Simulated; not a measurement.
# Single-point calculation, with input and output: RuNCl5O (charge −2)

System: RuNCl5O, charge −2.
Method: RKS r2SCAN-D4/def2-TZVPD.

The geometry comes from this level: r2SCAN-D4/def2-SVPD.

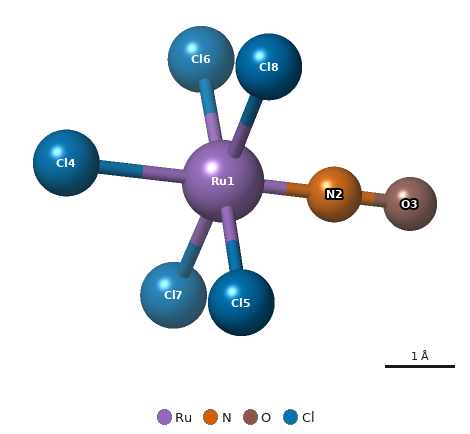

The input geometry (ball-and-stick view, seen at a tilt; atoms are numbered from 1 in the order of the input). Sticks mark near contacts.

Summary:

- outcome: converged
- total energy: −68739.2985 eV
- mean-field energy: −68739.1621 eV
- dispersion energy: −0.1364 eV
- SCF solution under orbital rotations: stable
- HOMO: 1.87 eV
- LUMO: 4.04 eV
- hardware: 4 threads of Arm Neoverse N1, 15 GiB of memory available, shared host
- wall time: 31 s (CPU time 2 min)
- peak memory: 0.94 GiB

Notes:

A multiply charged ion in the gas phase: its levels are not those in solution or in a crystal. The highest filled orbital lies above zero: either the extra electron isn't bound at this level, or the self-interaction error of the functional lifts the level.

The input:
```yaml
crystal:
  periodic: [false, false, false]
  atoms:
    - {symbol: Ru, position_ang: [-0.002413, -0.000763, -0.257595]}
    - {symbol: N, position_ang: [0.016249, -0.012849, 1.439035]}
    - {symbol: O, position_ang: [0.028060, -0.012733, 2.603068]}
    - {symbol: Cl, position_ang: [-0.030697, 0.027587, -2.646235]}
    - {symbol: Cl, position_ang: [2.434465, -0.020298, -0.313461]}
    - {symbol: Cl, position_ang: [-2.440069, 0.018870, -0.255635]}
    - {symbol: Cl, position_ang: [0.017179, 2.437360, -0.258005]}
    - {symbol: Cl, position_ang: [-0.022774, -2.437184, -0.311171]}
basis:
  gaussian: {orbitals: def2-TZVPD, initial_orbitals: start.molden}
total_charge: -2
hamiltonian: {xc: r2scan, dispersion: d4}
scf: {omitted_lower_state_checks: [starts]}
output: {orbitals: {seedname: orbitals}}
```

Launch command:
```bash
dft run in.yaml --threads 4 --pin off --events-out ev --progress --plain --max-ram 8704MiB
```

What the program printed:
```
Functional definition: r2SCAN
  name "r2SCAN"
  cite "Furness, Kaplan, Ning, Perdew & Sun, J. Phys. Chem. Lett. 11, 8208 (2020) doi:10.1021/acs.jpclett.0c02405"
  cite "Furness, Kaplan, Ning, Perdew & Sun, J. Phys. Chem. Lett. 11, 9248 (2020) doi:10.1021/acs.jpclett.0c03077"
  parent r2scan
  parameter k0 = 0.174
  parameter k1 = 0.065
  parameter a1 = 4.9479
  exchange = r2scan_x(k0 = k0, k1 = k1, a1 = a1)
  correlation = r2scan_c
these checks for a lower state are left out or cut short: starts
2117 factors; their error is unknown
mean field evaluation 1: about -68739.0791 eV, gradient 1.4e1 eV
mean field evaluation 2: about -68739.1844 eV, gradient 1.8e-1 eV
mean field evaluation 4: about -68739.1621 eV, gradient 9.3e-4 eV
mean field -68739.16207871 eV, -2526.1176133151 hartree, gradient 1.1e-5 eV, S^2 0.000000; 0 other end points of the search recorded, 0 dependent functions left out
reference -68739.16210364 eV, -2526.1176142313 hartree; 59, 59 occupied and 288, 288 virtual orbitals, 2117 factors
Total energy: -68739.29849548 eV, -2526.1226265389 hartree
Checks for a lower state left out: starts
```

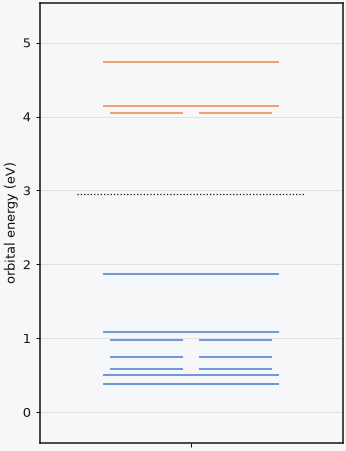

Orbital energies near the frontier; the dotted line parts filled from empty levels, and levels within 0.02 eV of each other stand side by side. Highest filled 1.87 eV, lowest empty 4.04 eV, 2.17 eV apart.
